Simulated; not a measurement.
# CH₉NOSi₂: one molecule under many settings, part 2 of 2

Gaussian basis; the settings change from run to run. The steps go on from the part before.

## Step 6: MP2/def2-TZVPP

This run has density fitting with cc-pVTZ-jkfit, correlated electrons set to all.

in.yaml reads:

```yaml
crystal:
  periodic: [false, false, false]
  atoms:
    - {symbol: C, position_ang: [-1.331523, -0.096945, 1.244559]}
    - {symbol: Si, position_ang: [-0.106256, 0.416792, -0.063937]}
    - {symbol: N, position_ang: [1.074904, 1.394674, 0.691145]}
    - {symbol: O, position_ang: [-0.869474, 1.265048, -1.270567]}
    - {symbol: Si, position_ang: [0.991851, -1.424234, -1.029883]}
    - {symbol: H, position_ang: [-1.795244, 0.784726, 1.697694]}
    - {symbol: H, position_ang: [-0.846641, -0.676575, 2.033247]}
    - {symbol: H, position_ang: [-2.131870, -0.706818, 0.818129]}
    - {symbol: H, position_ang: [1.865895, 1.738573, 0.171248]}
    - {symbol: H, position_ang: [0.809045, 2.042768, 1.415567]}
    - {symbol: H, position_ang: [-1.396814, 0.765886, -1.896178]}
    - {symbol: H, position_ang: [1.418944, -2.415555, -0.003658]}
    - {symbol: H, position_ang: [2.202745, -0.986042, -1.781331]}
    - {symbol: H, position_ang: [0.101439, -2.131599, -1.997236]}
basis:
  gaussian: {orbitals: def2-TZVPP, fitting: {mean_field: cc-pVTZ-jkfit}}
hamiltonian: {xc: {name: HF}}
correlation: {method: mp2, electrons: all}
output: {forces: true}
```

Command:

```bash
dft run in.yaml --threads 4 --pin off --events-out ev --progress --plain --max-ram 10444MiB
```

Standard output, shortened:

```text
Functional definition: HF
  name "HF"
  cite "Fock, Z. Phys. 61, 126 (1930) doi:10.1007/BF01340294"
  parent pbe
[...]
749 factors; integrals over basis functions are off by at most 9.9e-1 eV
[...]
mean field -20421.51308718 eV, -750.4767637550 hartree, gradient 2.0e-6 eV, S^2 0.000000; 0 other end points of the search recorded, 0 dependent functions left out
reference -20421.51308718 eV, -750.4767637550 hartree; 29, 29 occupied and 274, 274 virtual orbitals, 749 factors
second order -33.96821202 eV of doubles, -0.00000000 eV of singles
[...]
Total energy: -20455.48129920 eV, -751.7250725222 hartree
Atom 0 at    -1.331523    -0.096945     1.244559 Å, force    -0.078146    -0.024482     0.109916 eV/Å
Atom 1 at    -0.106256     0.416792    -0.063937 Å, force    -0.009408    -0.131592     0.028438 eV/Å
[...]
Atom 4 at     0.991851    -1.424234    -1.029883 Å, force     0.099809    -0.166061    -0.083050 eV/Å
Atom 5 at    -1.795244     0.784726     1.697694 Å, force     0.087612    -0.152946    -0.082918 eV/Å
Atom 6 at    -0.846641    -0.676575     2.033247 Å, force    -0.078692     0.104984    -0.139388 eV/Å
Atom 7 at    -2.131870    -0.706818     0.818129 Å, force     0.145953     0.109188     0.058434 eV/Å
Atom 8 at     1.865895     1.738573     0.171248 Å, force    -0.072924    -0.010385     0.054003 eV/Å
Atom 9 at     0.809045     2.042768     1.415567 Å, force     0.032214    -0.038749    -0.081603 eV/Å
Atom 10 at    -1.396814     0.765886    -1.896178 Å, force     0.008620    -0.008847     0.025770 eV/Å
Atom 11 at     1.418944    -2.415555    -0.003658 Å, force    -0.070838     0.168391    -0.165141 eV/Å
Atom 12 at     2.202745    -0.986042    -1.781331 Å, force    -0.200211    -0.062970     0.127202 eV/Å
Atom 13 at     0.101439    -2.131599    -1.997236 Å, force     0.138958     0.124011     0.162222 eV/Å
Dipole moment:    -0.132282     0.090351     0.085163 e Å
```

It took 5.5 s on 4 threads of Intel Xeon Platinum 8488C, shared host; peak memory 0.71 GiB.

Largest force 0.247 eV/Å, dipole 0.87 D.

## Step 7: rPW86-PBE/aug-cc-pVDZ

This run has charge -1, multiplicity 2, a grid of angular degree 11.

in.yaml, as its differences from that of step 6:

```diff
@@ -18,5 +18,6 @@
 basis:
-  gaussian: {orbitals: def2-TZVPP, fitting: {mean_field: cc-pVTZ-jkfit}}
-hamiltonian: {xc: {name: HF}}
-correlation: {method: mp2, electrons: all}
+  gaussian: {orbitals: aug-cc-pVDZ, final_grid: {core_spheres: 5, valence_spheres: 4, degree: 11}}
+total_charge: -1
+magnetization: {spin_polarized: true, initial_magnetization: 1}
+hamiltonian: {xc: {name: rPW86-PBE}}
 output: {forces: true}
```

Launched as before.

Standard output, shortened:

```text
Functional definition: rPW86-PBE
  name "rPW86-PBE"
  cite "Murray, Lee & Langreth, J. Chem. Theory Comput. 5, 2754 (2009) doi:10.1021/ct900365q"
  cite "Perdew, Burke & Ernzerhof, Phys. Rev. Lett. 77, 3865 (1996) doi:10.1103/PhysRevLett.77.3865"
  parent pbe
[...]
1883 factors; their error is unknown
[...]
mean field -20504.21009228 eV, -753.5158226384 hartree, gradient 1.5e-5 eV, S^2 0.750360; 10 other end points of the search recorded, 0 dependent functions left out
[...]
reference -20504.21022263 eV, -753.5158274287 hartree; 30, 29 occupied and 174, 175 virtual orbitals, 1883 factors
Total energy: -20504.21022263 eV, -753.5158274287 hartree
Atom 0 at    -1.331523    -0.096945     1.244559 Å, force    -0.003026    -0.217968     0.190883 eV/Å
Atom 1 at    -0.106256     0.416792    -0.063937 Å, force     0.044110    -1.119845     0.411645 eV/Å
[...]
Atom 4 at     0.991851    -1.424234    -1.029883 Å, force    -0.058097     0.157412     0.068882 eV/Å
Atom 5 at    -1.795244     0.784726     1.697694 Å, force    -0.289944     0.324117     0.192837 eV/Å
Atom 6 at    -0.846641    -0.676575     2.033247 Å, force     0.259877    -0.122003     0.284537 eV/Å
Atom 7 at    -2.131870    -0.706818     0.818129 Å, force    -0.347880    -0.258364    -0.249025 eV/Å
Atom 8 at     1.865895     1.738573     0.171248 Å, force     0.435914     0.294022    -0.325224 eV/Å
Atom 9 at     0.809045     2.042768     1.415567 Å, force    -0.087465     0.498321     0.457413 eV/Å
Atom 10 at    -1.396814     0.765886    -1.896178 Å, force    -0.674522    -0.481241    -0.780656 eV/Å
Atom 11 at     1.418944    -2.415555    -0.003658 Å, force     0.139445    -0.320238     0.309534 eV/Å
Atom 12 at     2.202745    -0.986042    -1.781331 Å, force     0.294558     0.064425    -0.159730 eV/Å
Atom 13 at     0.101439    -2.131599    -1.997236 Å, force    -0.232399    -0.200541    -0.264058 eV/Å
Dipole moment:     0.183978    -0.481311     0.091574 e Å
```

Wall time 9 s (4 threads of Intel Xeon Platinum 8488C, shared host); peak memory 0.52 GiB.

Largest force 1.559 eV/Å, ⟨S²⟩ 0.750.

## Step 8: SPW92/cc-pVTZ

Set apart from the defaults: charge +1, multiplicity 2, restricted open-shell orbitals.

in.yaml, as its differences from that of step 7:

```diff
@@ -18,6 +18,5 @@
 basis:
-  gaussian: {orbitals: aug-cc-pVDZ, final_grid: {core_spheres: 5, valence_spheres: 4, degree: 11}}
-total_charge: -1
-magnetization: {spin_polarized: true, initial_magnetization: 1}
-hamiltonian: {xc: {name: rPW86-PBE}}
-output: {forces: true}
+  gaussian: {orbitals: cc-pVTZ}
+total_charge: 1
+magnetization: {spin_polarized: false, initial_magnetization: 1}
+hamiltonian: {xc: {name: SPW92}}
```

The command is unchanged.

Standard output:

```text
Functional definition: SPW92
  name "SPW92"
  cite "Dirac, Proc. Camb. Phil. Soc. 26, 376 (1930) doi:10.1017/S0305004100016108"
  cite "Slater, Phys. Rev. 81, 385 (1951) doi:10.1103/PhysRev.81.385"
  cite "Perdew & Wang, Phys. Rev. B 45, 13244 (1992) doi:10.1103/PhysRevB.45.13244"
  exchange = slater_x
  correlation = pw_c
1596 factors; their error is unknown
mean field evaluation 1: about -20333.7132 eV, gradient 1.3e2 eV
mean field evaluation 2: about -19951.8628 eV, gradient 3.1e2 eV
mean field evaluation 4: about -20358.2974 eV, gradient 6.6e1 eV
mean field evaluation 8: about -20369.8130 eV, gradient 1.5e1 eV
mean field evaluation 16: about -20370.6409 eV, gradient 2.5e-1 eV
mean field evaluation 32: about -20369.1101 eV, gradient 1.5e1 eV
mean field evaluation 64: about -20321.3042 eV, gradient 7.7e1 eV
mean field -20370.58168308 eV, -748.6050691772 hartree, gradient 5.1e-5 eV, S^2 0.750000; 4 other end points of the search recorded, 0 dependent functions left out
reference -20370.58172816 eV, -748.6050708337 hartree; 29, 28 occupied and 255, 256 virtual orbitals, 1596 factors
Total energy: -20370.58172816 eV, -748.6050708337 hartree
```

It took 4.7 s on 4 threads of Intel Xeon Platinum 8488C, shared host; peak memory 0.62 GiB.

## Step 9: MP2/aug-cc-pVDZ

in.yaml, as its differences from that of step 8:

```diff
@@ -18,5 +18,5 @@
 basis:
-  gaussian: {orbitals: cc-pVTZ}
-total_charge: 1
-magnetization: {spin_polarized: false, initial_magnetization: 1}
-hamiltonian: {xc: {name: SPW92}}
+  gaussian: {orbitals: aug-cc-pVDZ}
+hamiltonian: {xc: {name: HF}}
+correlation: {method: mp2}
+output: {forces: true}
```

Launched as before.

Standard output, shortened:

```text
Functional definition: HF
  name "HF"
  cite "Fock, Z. Phys. 61, 126 (1930) doi:10.1007/BF01340294"
  parent pbe
[...]
1996 factors; integrals over basis functions are off by at most 6.7e-4 eV
[...]
mean field -20419.16973667 eV, -750.3906472123 hartree, gradient 8.1e-6 eV, S^2 0.000000; 0 other end points of the search recorded, 0 dependent functions left out
13 core orbitals not correlated: weight in the atoms' cores, before any rotation towards them, 1.000 or more for the frozen orbitals, at most 0.000 for the correlated occupied ones
reference -20419.16973667 eV, -750.3906472123 hartree; 16, 16 occupied and 175, 175 virtual orbitals, 1996 factors
second order -20.41767565 eV of doubles, -0.00000000 eV of singles
[...]
Total energy: -20439.58741233 eV, -751.1409829530 hartree
Atom 0 at    -1.331523    -0.096945     1.244559 Å, force    -0.011598    -0.017570     0.055635 eV/Å
[...]
Atom 4 at     0.991851    -1.424234    -1.029883 Å, force     0.092427    -0.142578    -0.069146 eV/Å
Atom 5 at    -1.795244     0.784726     1.697694 Å, force    -0.137905     0.249882     0.135465 eV/Å
Atom 6 at    -0.846641    -0.676575     2.033247 Å, force     0.142669    -0.165494     0.238501 eV/Å
Atom 7 at    -2.131870    -0.706818     0.818129 Å, force    -0.241057    -0.177155    -0.130818 eV/Å
Atom 8 at     1.865895     1.738573     0.171248 Å, force     0.288865     0.141787    -0.161621 eV/Å
Atom 9 at     0.809045     2.042768     1.415567 Å, force    -0.080456     0.262848     0.249133 eV/Å
Atom 10 at    -1.396814     0.765886    -1.896178 Å, force    -0.214208    -0.163811    -0.248377 eV/Å
Atom 11 at     1.418944    -2.415555    -0.003658 Å, force     0.018495    -0.044526     0.074707 eV/Å
Atom 12 at     2.202745    -0.986042    -1.781331 Å, force     0.063633     0.045003    -0.033175 eV/Å
Atom 13 at     0.101439    -2.131599    -1.997236 Å, force    -0.067260    -0.021448    -0.049101 eV/Å
Dipole moment:    -0.130996     0.062806     0.088860 e Å
```

Run time: 6.5 s. Hardware: 4 threads of Intel Xeon Platinum 8488C, shared host; peak memory 0.75 GiB.

Largest force 1.491 eV/Å, dipole 0.82 D.

## Step 10: RPA/def2-TZVPP

This run has charge -1, multiplicity 2, correlated electrons set to outside_noble_gas.

in.yaml, as its differences from that of step 9:

```diff
@@ -18,5 +18,6 @@
 basis:
-  gaussian: {orbitals: aug-cc-pVDZ}
+  gaussian: {orbitals: def2-TZVPP}
+total_charge: -1
+magnetization: {spin_polarized: true, initial_magnetization: 1}
 hamiltonian: {xc: {name: HF}}
-correlation: {method: mp2}
-output: {forces: true}
+correlation: {method: rpa, electrons: outside_noble_gas}
```

Launched as before.

Standard output, shortened:

```text
Functional definition: HF
  name "HF"
  cite "Fock, Z. Phys. 61, 126 (1930) doi:10.1007/BF01340294"
  parent pbe
[...]
1746 factors; integrals over basis functions are off by at most 8.2e-4 eV
[...]
a density is far from that of the atoms, so the factors are made again for it
1782 factors; integrals over basis functions are off by at most 8.2e-4 eV
[...]
mean field -20418.56195716 eV, -750.3683117274 hartree, gradient 2.5e-6 eV, S^2 0.752887; 13 other end points of the search recorded, 0 dependent functions left out
13 core orbitals not correlated: weight in the atoms' cores, before any rotation towards them, 1.000 or more for the frozen orbitals, at most 0.000 for the correlated occupied ones
reference -20418.56195716 eV, -750.3683117274 hartree; 17, 16 occupied and 273, 274 virtual orbitals, 1782 factors
Total energy: -20448.82920497 eV, -751.4806125684 hartree
```

It took 2.6 min on 4 threads of Intel Xeon Platinum 8488C, shared host; peak memory 1.1 GiB.

⟨S²⟩ 0.753.

## Step 11: All runs side by side

```csv
level,charge,multiplicity,geometry,functions,energy (eV),time
revPBE/cc-pVDZ,1,2,shaken,123,-20461.685,11 s
PBEsol/def2-TZVPD,0,1,shaken,281,-20412.009,10 s
BHLYP/x2c-TZVPPall,0,1,relaxed,303,-20514.212,4.6 s
PBE-QIDH/6-31++G**,0,1,shaken,157,-20447.540,2.4 s
MP2/def2-TZVPP,0,1,relaxed,303,-20455.481,5.5 s
rPW86-PBE/aug-cc-pVDZ,-1,2,relaxed,204,-20504.210,9 s
SPW92/cc-pVTZ,1,2,relaxed,284,-20370.582,4.7 s
MP2/aug-cc-pVDZ,0,1,relaxed,204,-20439.587,6.5 s
RPA/def2-TZVPP,-1,2,relaxed,303,-20448.829,2.6 min
```

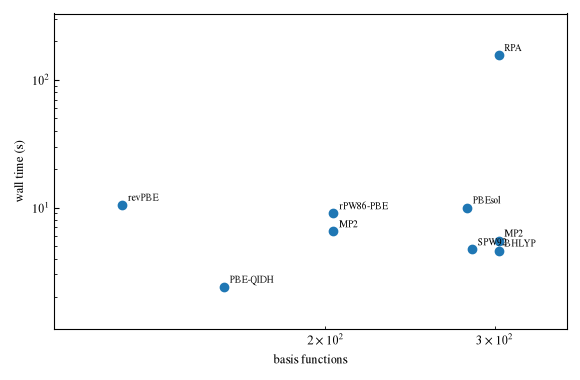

Wall time against the number of basis functions (shared host).

## Step 12: Results

The summary covers parts 1 to 2.

| quantity | value |
| --- | --- |
| runs | 9 |
| quickest | PBE-QIDH/6-31++G**, 2.4 s |
| slowest | RPA/def2-TZVPP, 2.6 min |
| spread of total energies, same state and geometry | 74.6 eV |
| dipole, same state and geometry | 0.82 to 0.87 D |

**Reading.** Run time spans a factor of 65, from PBE-QIDH/6-31++G** to RPA/def2-TZVPP. The jobs differ in tasks and options as well as level. Total energies at one charge and spin differ by 75 eV between levels, so only differences within one level mean anything. Some of these runs are scalar-relativistic and others not, which shifts the totals of all-electron atoms past neon by eV; core potentials, where a basis has them, take the core out of the total altogether. At the PBE0-D4/def2-TZVP geometry and in the same state, runs without warnings or point charges leave forces up to 1.49 eV/Å (MP2/aug-cc-pVDZ). At that geometry and state the dipole changes by 7 % between the lowest and highest value.
